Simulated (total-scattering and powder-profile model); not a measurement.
# What X-rays and neutrons weigh differently in AlRh

AlRh (space group Pm3̄m, No. 221); a = 2.977 Å (computed by DFT). Both functions were computed from this structure, cut at Q = 35 Å⁻¹.

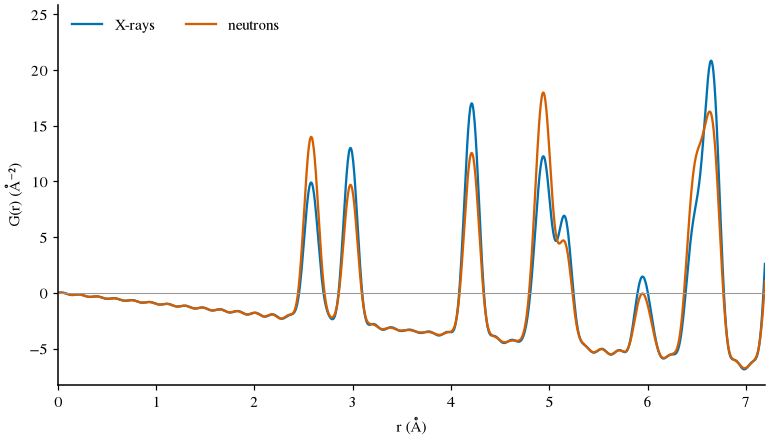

Every pair of atoms contributes at the same distance to both curves, but not with the same weight, since it counts by the product of what both atoms scatter. Rh–Rh pairs, nearest at 2.98 Å, have a weight of 2.41 with X-rays and 1.59 with neutrons (1 would be a pair of average scatterers). X-rays weigh atoms by their electrons (Rh 45 and Al 13), neutrons by nuclear scattering lengths (Rh 5.9 fm and Al 3.4 fm). Whether AlRh takes this structure at room conditions isn't tested here.
